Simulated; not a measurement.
# SnO$_{2}$: what the fields show

The calculation's input:

```
crystal:
  lattice:
    - [-3.2158867152, 0.0, 0.0]
    - [-1.6079433576, -2.7850395911, 0.0]
    - [-3.2158867152, -1.8566930607, 13.7154283105]
  atoms:
    - { symbol: Sn, position: [0.3868104298, 0.3868104298, 0.4197843553] }
    - { symbol: Sn, position: [-0.0932791931, 0.9067208069, 0.1399187896] }
    - { symbol: Sn, position: [-0.1330999474, -0.1330999474, 0.6996499211] }
    - { symbol: O, position: [0.5277138886, 0.5277138886, 0.208429167] }
    - { symbol: O, position: [0.4878931343, 0.4878931343, 0.7681602985] }
    - { symbol: O, position: [0.0078035115, 0.0078035115, 0.4882947328] }
    - { symbol: O, position: [0.2459069709, 0.2459069709, 0.6311395436] }
    - { symbol: O, position: [0.7658173481, 0.7658173481, 0.3512739779] }
    - { symbol: O, position: [0.2857277252, 0.2857277252, 0.0714084121] }
basis:
  ecutwfc: 520.0
kpoints:
  mp_grid: { grid: [10, 10, 3] }
hamiltonian:
  xc: lda
  pseudopotentials: { kind: paw, paw: { folder: soft_1 } }
  dispersion: d3bj
scf:
  occupations: { method: gaussian, width: 0.05 }
output:
  forces: true
  stress: true
  eigenvalues: true
  write_density: true
  write_potential: true
  elf: true
  volumetric_format: npy
```

Launched as:

```sh
dft run input.yaml --threads 2 --pin off --max-ram 4096MiB --backend cpu --events-out ev --progress --plain --runs-dir out
```

Below, planes, directions and counts refer to the conventional cell (a = 3.22 Å, b = 3.22 Å, c = 41.15 Å, α = 90.00°, β = 90.00°, γ = 120.00°).

Space group R-3m; a point of a scan over the structure, not its minimum; a structure from a database of computed crystals, not necessarily the ambient phase; not relaxed (largest force 0.4 eV/Å); PAW files of the earlier set (soft_1).

Level of theory: DFT LDA+D3(BJ), scalar-relativistic, plane waves, PAW.

Core electrons are frozen (PAW), and the valence fields are smoothed inside the atomic spheres.

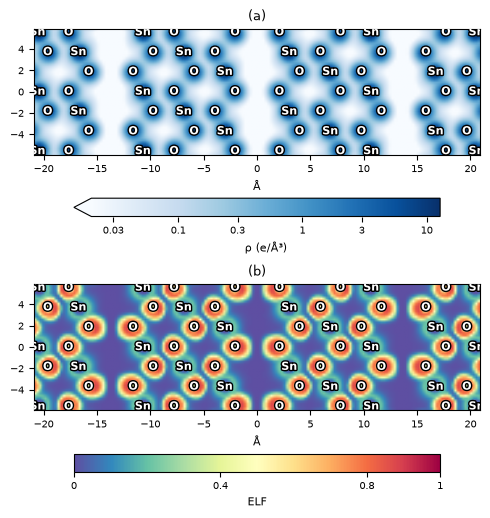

Figure 1. (a) valence charge density (pseudo); (b) electron localisation function on the (110) plane of the conventional cell.

Describe what can be read from this map.

Answer.
- Atoms in the plane: Sn and O.
- Sn–O (2.08 Å): the density is about 0.63 e/Å³ at the midpoint; the ELF peaks at about 0.80 in the valence shell of O, 0.6 Å from its nucleus, and is about 0.30 at the midpoint (no localised pair shows between them).
- The density dies away to nearly zero in the voids.
- The ELF also peaks beside O, away from the bonds: lone-pair regions.

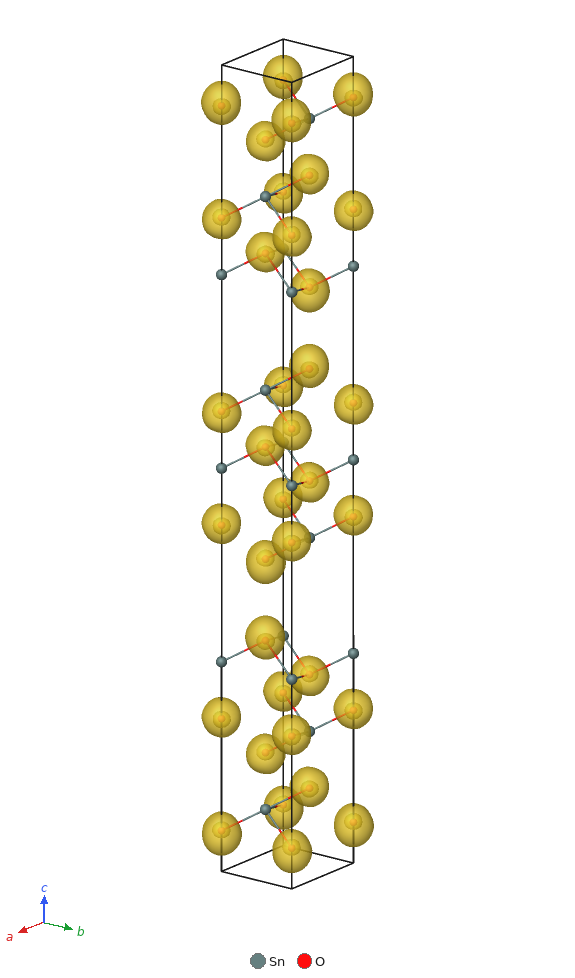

Figure 2. Isosurface of the ELF at 0.7 (yellow), seen at an oblique angle. Only the valence region is drawn (cores and ρ < 0.01 e/Å³ removed). Sticks mark near contacts.

What do the ELF domains correspond to?

Answer. At this value the surface marks out 18 regions wrapped around O (the valence shell of each), counted in one cell of 27 atoms. Any copies at cell faces, edges or corners count once.

Does the calculation make it a metal, or give it a gap?

Answer. It is gapped, with a Kohn–Sham gap of 1.9 eV on the k-point mesh (the band edges may lie off the mesh, which would make the gap smaller).

Run time: the LDA+D3(BJ) single point behind this (9 atoms in its input) took 35 s (wall time) on 2 threads of Arm Neoverse V1, with a peak memory of 0.69 GiB. The host was shared with other jobs. The program was a development build.
